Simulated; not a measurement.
**SiH4O: single-point calculation**

- system: SiH4O
- method: RKS r2SCAN-D4/def2-TZVPPD

The input adds 3 ghost centres (basis functions without nuclei or electrons, not drawn) at the places of a partner molecule, so the energy is that in the basis of the pair. The geometry: rigid move from PBE0-D4/def2-TZVP.

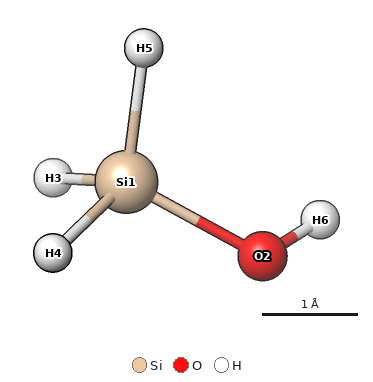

*The structure (ball-and-stick view, seen at a tilt; atoms are numbered from 1 in the order of the input).*

## Input
```yaml
crystal:
  periodic: [false, false, false]
  atoms:
    - {symbol: Si, position_ang: [0.447139, -0.192475, -1.406321]}
    - {symbol: O, position_ang: [0.109500, 1.293531, -0.795287]}
    - {symbol: H, position_ang: [-0.731928, -1.103728, -1.343681]}
    - {symbol: H, position_ang: [0.841794, 0.007081, -2.820219]}
    - {symbol: H, position_ang: [1.559081, -0.860656, -0.670395]}
    - {symbol: H, position_ang: [-0.170448, 1.307980, 0.129411]}
basis:
  gaussian:
    orbitals: "def2-TZVPPD.json"
    ghost_atoms:
      - {symbol: Se, position_ang: [-0.889102, 0.478549, 2.783649]}
      - {symbol: H, position_ang: [0.285697, -0.401158, 2.804898]}
      - {symbol: H, position_ang: [-1.715366, -0.587070, 2.203902]}
hamiltonian: {xc: r2scan, dispersion: d4}
```

Hardware: 4 threads of Intel Xeon, 31 GiB of memory available, shared host.

Launch command:
```bash
dft run in.yaml --threads 4 --pin off --events-out ev --progress --plain --max-ram 9574MiB
```

## Output
```
Functional definition: r2SCAN
  name "r2SCAN"
  cite "Furness, Kaplan, Ning, Perdew & Sun, J. Phys. Chem. Lett. 11, 8208 (2020) doi:10.1021/acs.jpclett.0c02405"
  cite "Furness, Kaplan, Ning, Perdew & Sun, J. Phys. Chem. Lett. 11, 9248 (2020) doi:10.1021/acs.jpclett.0c03077"
  parent r2scan
  parameter k0 = 0.174
  parameter k1 = 0.065
  parameter a1 = 4.9479
  exchange = r2scan_x(k0 = k0, k1 = k1, a1 = a1)
  correlation = r2scan_c
1244 factors; their error is unknown
mean field evaluation 1: about -9985.1906 eV, gradient 5.6e1 eV
mean field evaluation 2: about -9967.0350 eV, gradient 1.1e2 eV
mean field evaluation 4: about -9990.1695 eV, gradient 2.2e0 eV
mean field evaluation 8: about -9990.1818 eV, gradient 2.6e-2 eV
mean field evaluation 16: about -9990.1653 eV, gradient 5.4e-5 eV
mean field -9990.16534155 eV, -367.1318047249 hartree, gradient 5.4e-5 eV, S^2 0.000000; 0 other end points of the search recorded, 0 dependent functions left out
reference -9990.16535613 eV, -367.1318052604 hartree; 13, 13 occupied and 234, 234 virtual orbitals, 1244 factors
Total energy: -9990.18000266 eV, -367.1323435104 hartree
```

## Key numbers

| quantity | value |
| --- | --- |
| outcome | converged |
| total energy | −9990.1800 eV |
| mean-field energy | −9990.1654 eV |
| dispersion energy | −0.0146 eV |
| SCF solution under orbital rotations | stable |
| wall time | 1.4 s (CPU time 4.7 s) |
| peak memory | 0.56 GiB |
